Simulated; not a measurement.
Geometry relaxation of Si$_{4}$C$_{4}$N (part 1 of 3)

- system: Si$_{4}$C$_{4}$N (slab, 9 atoms in the cell)
- method: DFT PBEsol, scalar-relativistic, plane waves, PAW, spin-polarised

The structure derives from an entry of the Crystallography Open Database. The input holds or restrains some coordinates. Forces given for the steps count only the free coordinates. It belongs to a series of runs on one base structure; here: N over the place (0/4, 0/4) of the surface cell, its height relaxed. Figures and captions count atoms from 1; the log counts them from 0 in places.

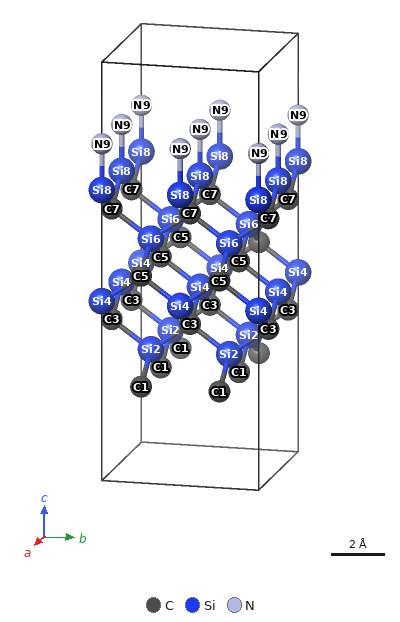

Figure 1. The structure as given in the input (ball-and-stick view of the 2 × 2 repeat of the cell, with the vacuum cut short, seen slightly off an axis; atoms are numbered from 1 in the order of the input). An atom can appear more than once, as a periodic image.

### Results in brief

| quantity | value |
| --- | --- |
| outcome | converged under the restraints of the input |
| electrons treated | 37 |
| free energy | −3844.8056 eV |
| work function, top face | 8.81 eV |
| work function, bottom face | 6.66 eV |
| Fermi energy | −1.398 eV |
| gap on the k-point mesh | none (metallic) |
| net moment of the cell | 1.92 μB |
| integrated absolute moment | 2.14 μB |
| final volume | 252.67 Å³ |
| work function (upper face) | 8.81 eV |
| largest force (length of the vector) at the end, held atoms and coordinates included | 2.321 eV/Å |
| hardware | 2 threads of Intel Xeon @ 2.50GHz (Skylake/Cascade Lake), 32 GiB of memory available, shared host |
| wall time | 3.6 min (CPU time 6.8 min) |
| peak memory | 0.73 GiB |

### Remarks

Notes on the run: the exchange-correlation potential is rough where the density is thin.

### The input
```yaml
crystal:
  lattice:
    - [3.0806203182, 0.0, 0.0]
    - [0.0, 3.0806203182, 0.0]
    - [0.0, 0.0, 26.6241463104]
  atoms:
    - { symbol: C, position: [0.0, 0.5, 0.3192590629] }
    - { symbol: Si, position: [0.5, 0.5, 0.3601679335] }
    - { symbol: C, position: [0.5, 0.0, 0.4010768042] }
    - { symbol: Si, position: [0.0, 0.0, 0.4419856749] }
    - { symbol: C, position: [0.0, 0.5, 0.4830872636] }
    - { symbol: Si, position: [0.5, 0.5, 0.5238468577] }
    - { symbol: C, position: [0.5, 0.0, 0.5645528989] }
    - { symbol: Si, position: [0.0, 0.0, 0.6062020505] }
    - { symbol: "N", position: [0.0, 0.0, 0.6745610498], spin: 3.0 }
basis:
  ecutwfc: 420
kpoints:
  mp_grid: { grid: [9, 9, 1] }
hamiltonian:
  xc: pbesol
scf:
  occupations: { method: gaussian, width: 0.05 }
output:
  forces: true
  eigenvalues: true
  populations: true
  write_density: true
  write_potential: true
  elf: true
  volumetric_format: npy
magnetization:
  spin_polarized: true
relax:
  adjacent_minimum: "off"
  f_tol: 0.02
  max_steps: 25
  constraints: [{ sites: [0, 1, 2, 3, 4, 5, 6, 7] }, { site: 8, fix: xy }]
efield:
  axis: 3
  dipole_correction: true
  ramp_width: 0.04
```

Run as:
```bash
dft run input.yaml --threads 2 --pin off --max-ram 5120MiB --backend cpu --events-out ev --progress --plain --runs-dir out
```

### The program's output
```
Engine: dft, x86_64-unknown-linux-gnu
Pseudopotentials: kind: paw
Pseudopotential: C, paw, valence charge 4, recommended cutoff 420 eV (normal), C.paw
Pseudopotential: Si, paw, valence charge 4, recommended cutoff 420 eV (normal), Si.paw
Pseudopotential: N, paw, valence charge 5, recommended cutoff 420 eV (normal), N.paw
Functional definition: PBEsol
  exchange = pbesol_x
  correlation = pbesol_c
Crystal: 9 atoms, lattice volume = 252.669 Å³
Basis set: ecut = 420 eV, 4985 PW (Γ), exchange–correlation on 48×48×360 points (8 copies of the dense FFT grid, shifted against one another)
Bands: 29, of which v1, the nominal top of the filled ones, is band 19 counted from 1 (18 counted from 0)
Symmetry: 4 space group operations
k-points: 25 of 81
Non-local potential: C, projectors of the file, l = 0: 2, l = 1: 2, l = 2: 1
Non-local potential: Si, projectors of the file, l = 0: 2, l = 1: 2, l = 2: 2
Non-local potential: N, projectors of the file, l = 0: 2, l = 1: 2, l = 2: 1
PAW form: soft (Blöchl's): semilocal exchange-correlation on the pseudo side does not see the compensation charge
PAW frozen core: C, regenerated for the run's functional, and the local potential with it (the file was generated under x = pbe(κ = 0.804, μ = 0.2195149727645171), c = pbe(β = 0.06672455060314922))
PAW frozen core: Si, regenerated for the run's functional, and the local potential with it (the file was generated under x = pbe(κ = 0.804, μ = 0.2195149727645171), c = pbe(β = 0.06672455060314922))
PAW frozen core: N, regenerated for the run's functional, and the local potential with it (the file was generated under x = pbe(κ = 0.804, μ = 0.2195149727645171), c = pbe(β = 0.06672455060314922))
PAW one-centre angular grid: C, 110 points (default); XC on 64 Gauss nodes
PAW one-centre angular grid: Si, 110 points (default); XC on 64 Gauss nodes
PAW one-centre angular grid: N, 110 points (default); XC on 64 Gauss nodes
Initial density: superposition of atomic densities (neutral atoms: chi_scale 0, normalization atom)
Starting moments: Σ|m| = 3 μB on 1 of 9 sites
Initial wavefunctions: pseudopotential atomic-orbital guess
Functional: x = pbesol(κ = 0.804, μ = 0.12345679012345678), c = pbesol(β = 0.046)
SCF iter   1: F=—  HF=-3849.972233 eV  |F-HF|=—  |Δ(HF+E_count)|=         —  Δρ=4.57e-2 (↑4.33e-2 ↓4.57e-2)  dr2=4.57e1  dr2_m=6.37e-1  M=1.787 μB ∫|m|=2.177 μB  β_m=0.30  ethr=3.10e-3  p=0.000 e·Å  D=1.00e-7 V/Å  ΔV_dip=-0.00 eV  dr2_dipole=1.24e1  V_vac-E_F(+/−)=8.45/8.45 eV  ⟨swp⟩=9.4  Hψ=9702  notcnv=0  defer=27
efield: sawtooth ramp at fractional position 0.9769 (placed from the atoms, in the widest stretch of the axis that holds none; the zero of the levels goes with the place), width 0.0400; the density the first Hamiltonian is built on has a dipole p = 0.000 e·Å; the dipole correction subtracts the counter field D = 1.00e-7 V/Å, which shifts the + side's vacuum level by -0.00 eV against the − side's; the planar-averaged density in the ramp window peaks in size at 8.9e-8 e/Å³
preconditioner: auto → none  [insulator: Δε(μ)=0.170 eV  Ē_g=11.661 eV  σ=0.050 eV  W_gap=0.56  n_scr=16 (ndim 8)  ℏωp=14.2 eV  f_vac=0.530  D(μ)=3.65/eV (n_scr^D=12)  ε∞_Penn≈2.5]
SCF iter   2: F=—  HF=-4045.066863 eV  |F-HF|=—  |Δ(HF+E_count)|=    1.95e2  Δρ=1.39e-1 (↑1.05e-1 ↓1.39e-1)  dr2=7.22e3  dr2_m=3.20e0  M=0.649 μB ∫|m|=0.759 μB  β_m=0.30  ethr=3.10e-3  p=1.763 e·Å  D=1.26e0 V/Å  ΔV_dip=-33.61 eV  dr2_dipole=5.53e3  V_vac-E_F(+/−)=-5.50/28.11 eV  ⟨swp⟩=22.1  Hψ=22006  notcnv=0  defer=279  κ⁻¹=1.0e0(r=1)
preconditioner: auto → LDOS  [metal: Δε(μ)=0.006 eV  Ē_g=11.677 eV  σ=0.050 eV  W_gap=0.07  n_scr=16 (ndim 8)  ℏωp=13.7 eV  f_vac=0.532  D(μ)=5.00/eV (n_scr^D=16)]
spin=Collinear: LDOS preconditioning applied to the charge; magnetization (m = ρ↑ − ρ↓) channel mixes plain (no charge-response kernel on spin).
SCF iter   3: F=—  HF=-3848.864585 eV  |F-HF|=—  |Δ(HF+E_count)|=    1.96e2  Δρ=4.73e-2 (↑3.28e-2 ↓4.73e-2)  dr2=1.04e2  dr2_m=5.48e-1  M=0.484 μB ∫|m|=0.826 μB  β_m=0.30  ethr=3.10e-3  p=0.152 e·Å  D=1.09e-1 V/Å  ΔV_dip=-2.90 eV  dr2_dipole=5.67e1  V_vac-E_F(+/−)=6.29/9.19 eV  ⟨swp⟩=10.8  Hψ=11446  notcnv=0  defer=224  κ⁻¹=1.0e-3(r=2)
SCF iter   4: F=—  HF=-3845.849143 eV  |F-HF|=—  |Δ(HF+E_count)|=    3.02e0  Δρ=2.31e-2 (↑2.04e-2 ↓2.31e-2)  dr2=1.18e1  dr2_m=6.89e-2  M=0.884 μB ∫|m|=1.176 μB  β_m=1.00  ethr=3.10e-3  p=0.002 e·Å  D=1.79e-3 V/Å  ΔV_dip=-0.05 eV  dr2_dipole=4.20e0  V_vac-E_F(+/−)=8.48/8.53 eV  ⟨swp⟩=5.6  Hψ=3873  notcnv=0  defer=211  κ⁻¹=8.8e-5(r=3)
SCF iter   5: F=—  HF=-3844.670988 eV  |F-HF|=—  |Δ(HF+E_count)|=    1.18e0  Δρ=1.49e-2 (↑1.49e-2 ↓1.23e-2)  dr2=1.06e1  dr2_m=1.27e-2  M=0.805 μB ∫|m|=1.039 μB  β_m=0.30  ethr=3.10e-3  p=-0.094 e·Å  D=-6.74e-2 V/Å  ΔV_dip=1.80 eV  dr2_dipole=5.63e0  V_vac-E_F(+/−)=9.62/7.83 eV  ⟨swp⟩=5.1  Hψ=3699  notcnv=0  defer=216  κ⁻¹=7.1e-5(r=4)
SCF iter   6: F=—  HF=-3844.485873 eV  |F-HF|=—  |Δ(HF+E_count)|=   1.85e-1  Δρ=7.83e-3 (↑7.83e-3 ↓5.58e-3)  dr2=1.65e0  dr2_m=2.43e-2  M=1.037 μB ∫|m|=1.257 μB  β_m=1.00  ethr=3.10e-3  p=-0.087 e·Å  D=-6.20e-2 V/Å  ΔV_dip=1.65 eV  dr2_dipole=7.42e-1  V_vac-E_F(+/−)=9.64/8.00 eV  ⟨swp⟩=2.3  Hψ=1690  notcnv=0  defer=205  κ⁻¹=3.9e-6(r=5)
SCF iter   7: F=—  HF=-3844.446564 eV  |F-HF|=—  |Δ(HF+E_count)|=   3.93e-2  Δρ=4.03e-3 (↑4.03e-3 ↓3.82e-3)  dr2=5.27e-1  dr2_m=5.65e-3  M=1.130 μB ∫|m|=1.375 μB  β_m=1.00  ethr=3.10e-3  p=-0.092 e·Å  D=-6.59e-2 V/Å  ΔV_dip=1.76 eV  dr2_dipole=2.92e-1  V_vac-E_F(+/−)=9.44/7.69 eV  ⟨swp⟩=1.3  Hψ=1587  notcnv=0  defer=205  κ⁻¹=1.4e-6(r=6)
SCF iter   8: F=—  HF=-3844.446766 eV  |F-HF|=—  |Δ(HF+E_count)|=   2.01e-4  Δρ=3.55e-3 (↑3.55e-3 ↓1.92e-3)  dr2=6.81e-2  dr2_m=1.41e-2  M=1.331 μB ∫|m|=1.587 μB  β_m=1.00  ethr=1.42e-3  p=-0.073 e·Å  D=-5.20e-2 V/Å  ΔV_dip=1.38 eV  dr2_dipole=2.04e-2  V_vac-E_F(+/−)=8.98/7.60 eV  ⟨swp⟩=1.9  Hψ=1630  notcnv=0  defer=206  κ⁻¹=1.3e-7(r=7)
SCF iter   9: F=—  HF=-3844.462153 eV  |F-HF|=—  |Δ(HF+E_count)|=   1.54e-2  Δρ=2.81e-3 (↑2.81e-3 ↓2.46e-3)  dr2=6.37e-2  dr2_m=1.43e-2  M=1.530 μB ∫|m|=1.794 μB  β_m=1.00  ethr=1.84e-4  p=-0.049 e·Å  D=-3.51e-2 V/Å  ΔV_dip=0.94 eV  dr2_dipole=3.57e-2  V_vac-E_F(+/−)=8.47/7.53 eV  ⟨swp⟩=3.5  Hψ=2565  notcnv=0  defer=209  κ⁻¹=2.1e-8(r=8)
SCF iter  10: F=—  HF=-3844.493008 eV  |F-HF|=—  |Δ(HF+E_count)|=   3.09e-2  Δρ=3.18e-3 (↑3.05e-3 ↓3.18e-3)  dr2=2.75e-2  dr2_m=2.03e-2  M=1.787 μB ∫|m|=2.033 μB  β_m=1.20  ethr=1.72e-4  p=-0.049 e·Å  D=-3.50e-2 V/Å  ΔV_dip=0.93 eV  dr2_dipole=1.24e-2  V_vac-E_F(+/−)=8.32/7.39 eV  ⟨swp⟩=2.3  Hψ=1725  notcnv=0  defer=205
Mixer restart at iter 10: flushing history
spin-set hold released at iteration 10 (site moments contracting): the magnetisation degrees of freedom join the quasi-Newton model from the next iteration; the mixer history was flushed
SCF iter  11: F=—  HF=-3844.540885 eV  |F-HF|=—  |Δ(HF+E_count)|=   4.79e-2  Δρ=3.58e-3 (↑2.58e-3 ↓3.58e-3)  dr2=1.57e-1  dr2_m=1.78e-2  M=2.056 μB ∫|m|=2.290 μB  β_m=0.65  ethr=7.43e-5  p=-0.051 e·Å  D=-3.67e-2 V/Å  ΔV_dip=0.98 eV  dr2_dipole=8.52e-2  V_vac-E_F(+/−)=8.26/7.28 eV  ⟨swp⟩=2.8  Hψ=2456  notcnv=0  defer=204  recentre
density mixer auto → msr1: a metal under ldos (density of states about μ 0.82 of a free-electron gas's, 16 screened modes)
SCF iter  12: F=—  HF=-3844.519515 eV  |F-HF|=—  |Δ(HF+E_count)|=   2.14e-2  Δρ=3.12e-3 (↑2.97e-3 ↓3.12e-3)  dr2=2.38e-2  dr2_m=2.04e-2  M=1.926 μB ∫|m|=2.171 μB  β_m=0.82  ethr=7.43e-5  p=-0.055 e·Å  D=-3.93e-2 V/Å  ΔV_dip=1.05 eV  dr2_dipole=1.30e-2  V_vac-E_F(+/−)=8.29/7.25 eV  ⟨swp⟩=2.1  Hψ=2095  notcnv=0  defer=202
SCF iter  13: F=—  HF=-3844.567133 eV  |F-HF|=—  |Δ(HF+E_count)|=   4.76e-2  Δρ=2.05e-3 (↑1.44e-3 ↓2.05e-3)  dr2=3.29e-1  dr2_m=2.48e-3  M=2.086 μB ∫|m|=2.353 μB  β_m=0.82  ethr=6.43e-5  p=-0.074 e·Å  D=-5.29e-2 V/Å  ΔV_dip=1.41 eV  dr2_dipole=1.97e-1  V_vac-E_F(+/−)=8.16/6.75 eV  ⟨swp⟩=4.7  Hψ=3132  notcnv=0  defer=206  recentre
SCF iter  14: F=—  HF=-3844.566247 eV  |F-HF|=—  |Δ(HF+E_count)|=   8.85e-4  Δρ=1.48e-3 (↑6.34e-4 ↓1.48e-3)  dr2=1.17e-1  dr2_m=1.58e-3  M=2.086 μB ∫|m|=2.338 μB  β_m=0.79  ethr=6.43e-5  p=-0.075 e·Å  D=-5.37e-2 V/Å  ΔV_dip=1.43 eV  dr2_dipole=5.51e-2  V_vac-E_F(+/−)=8.25/6.82 eV  ⟨swp⟩=3.6  Hψ=2801  notcnv=0  defer=207
SCF iter  15: F=—  HF=-3844.564035 eV  |F-HF|=—  |Δ(HF+E_count)|=   2.21e-3  Δρ=1.16e-3 (↑6.83e-4 ↓1.16e-3)  dr2=7.63e-2  dr2_m=3.99e-4  M=2.072 μB ∫|m|=2.332 μB  β_m=0.79  ethr=6.43e-5  p=-0.078 e·Å  D=-5.61e-2 V/Å  ΔV_dip=1.49 eV  dr2_dipole=4.46e-2  V_vac-E_F(+/−)=8.22/6.72 eV  ⟨swp⟩=4.1  Hψ=2285  notcnv=0  defer=211
SCF iter  16: F=—  HF=-3844.550721 eV  |F-HF|=—  |Δ(HF+E_count)|=   1.33e-2  Δρ=2.31e-3 (↑2.31e-3 ↓1.73e-3)  dr2=9.90e-2  dr2_m=7.90e-3  M=2.088 μB ∫|m|=2.366 μB  β_m=0.70  ethr=6.43e-5  p=-0.094 e·Å  D=-6.73e-2 V/Å  ΔV_dip=1.79 eV  dr2_dipole=5.28e-2  V_vac-E_F(+/−)=8.19/6.40 eV  ⟨swp⟩=3.0  Hψ=2399  notcnv=0  defer=209
SCF iter  17: F=—  HF=-3844.562909 eV  |F-HF|=—  |Δ(HF+E_count)|=   1.22e-2  Δρ=3.48e-4 (↑1.86e-4 ↓3.48e-4)  dr2=2.58e-3  dr2_m=8.49e-5  M=2.068 μB ∫|m|=2.332 μB  β_m=0.70  ethr=6.43e-5  p=-0.087 e·Å  D=-6.24e-2 V/Å  ΔV_dip=1.66 eV  dr2_dipole=1.58e-3  V_vac-E_F(+/−)=8.27/6.61 eV  ⟨swp⟩=2.6  Hψ=2489  notcnv=0  defer=208
SCF iter  18: F=—  HF=-3844.562945 eV  |F-HF|=—  |Δ(HF+E_count)|=   3.59e-5  Δρ=1.44e-4 (↑5.49e-5 ↓1.44e-4)  dr2=5.43e-4  dr2_m=1.13e-5  M=2.069 μB ∫|m|=2.331 μB  β_m=0.75  ethr=6.97e-6  p=-0.084 e·Å  D=-6.04e-2 V/Å  ΔV_dip=1.61 eV  dr2_dipole=3.23e-4  V_vac-E_F(+/−)=8.26/6.66 eV  ⟨swp⟩=2.1  Hψ=1836  notcnv=0  defer=206
SCF iter  19: F=—  HF=-3844.562949 eV  |F-HF|=—  |Δ(HF+E_count)|=   3.98e-6  Δρ=6.99e-5 (↑2.98e-5 ↓6.99e-5)  dr2=9.93e-5  dr2_m=3.50e-6  M=2.070 μB ∫|m|=2.332 μB  β_m=0.85  ethr=1.47e-6  p=-0.084 e·Å  D=-5.99e-2 V/Å  ΔV_dip=1.59 eV  dr2_dipole=5.37e-5  V_vac-E_F(+/−)=8.26/6.67 eV  ⟨swp⟩=1.6  Hψ=1568  notcnv=0  defer=206
SCF iter  20: F=—  HF=-3844.562955 eV  |F-HF|=—  |Δ(HF+E_count)|=   6.13e-6  Δρ=2.67e-5 (↑1.06e-5 ↓2.67e-5)  dr2=4.11e-5  dr2_m=4.76e-7  M=2.070 μB ∫|m|=2.332 μB  β_m=0.93  ethr=2.68e-7  p=-0.084 e·Å  D=-5.98e-2 V/Å  ΔV_dip=1.59 eV  dr2_dipole=2.26e-5  V_vac-E_F(+/−)=8.26/6.67 eV  ⟨swp⟩=1.6  Hψ=1341  notcnv=0  defer=206
iter 21 did not close the SCF: its close was put off until two iterations running show no level that it waits for move by more than its bar (scf_convergence_deferred on its scf_iter line)
SCF iter  21: F=-3844.562947 eV  HF=-3844.562956 eV  |F-HF|=8.82e-6  |Δ(HF+E_count)|=   4.51e-7  Δρ=1.38e-5 (↑1.38e-5 ↓1.36e-5)  dr2=6.31e-6  dr2_m=3.14e-7  M=2.070 μB ∫|m|=2.332 μB  β_m=0.89  ethr=2.70e-8  p=-0.083 e·Å  D=-5.97e-2 V/Å  ΔV_dip=1.59 eV  dr2_dipole=3.14e-6  V_vac-E_F(+/−)=8.26/6.67 eV  ⟨swp⟩=33.1  Hψ=23063  notcnv=0
iter 22 did not close the SCF: its close was put off until two iterations running show no level that it waits for move by more than its bar (scf_convergence_deferred on its scf_iter line)
SCF iter  22: F=-3844.562956 eV  HF=-3844.562956 eV  |F-HF|=1.24e-8  |Δ(HF+E_count)|=   3.79e-7  Δρ=3.78e-6 (↑2.68e-6 ↓3.78e-6)  dr2=1.15e-7  dr2_m=1.39e-8  M=2.071 μB ∫|m|=2.333 μB  β_m=0.94  ethr=1.71e-8  p=-0.083 e·Å  D=-5.98e-2 V/Å  ΔV_dip=1.59 eV  dr2_dipole=1.91e-8  V_vac-E_F(+/−)=8.26/6.67 eV  ⟨swp⟩=11.6  Hψ=11374  notcnv=0
SCF iter  23: F=-3844.562956 eV  HF=-3844.562956 eV  |F-HF|=7.43e-9  |Δ(HF+E_count)|=   4.43e-8  Δρ=1.25e-6 (↑1.01e-6 ↓1.25e-6)  dr2=4.15e-8  dr2_m=4.07e-10  M=2.071 μB ∫|m|=2.333 μB  ethr=3.10e-10  p=-0.083 e·Å  D=-5.98e-2 V/Å  ΔV_dip=1.59 eV  dr2_dipole=1.31e-8  V_vac-E_F(+/−)=8.26/6.67 eV  ⟨swp⟩=9.6  Hψ=10602  notcnv=0
SCF 1 converged in 23 iterations: F = -3844.562956 eV  dr2 = 4.15e-8
  greatest PAW one-centre occupation: 0.853 electrons in one spin orbital (limit 2), on the N atom at site 8 (counted from 0), in its partial waves of l = 0
relax step   1: F+E_penalty+E_count = -3844.56295613 eV  Δ(F+E_penalty+E_count) = +0.000e0 eV  max|allowed force component| = 2.804e0 eV/Å  Δτ_max = 0.0000 Å  (23 SCF iters, dr2 threshold 1.00e-5 eV, accepted)
Initial density: handed on by an earlier stage of this run
Starting moments: Σ|m| = 3 μB on 1 of 9 sites; this step starts from the density that it was given
Initial wavefunctions: those handed on with the density
iter 1 solved again at ethr=1.39e-3 eV; its pass at ethr=3.10e-3 eV (dr2=5.14e-1 eV) is discarded
```
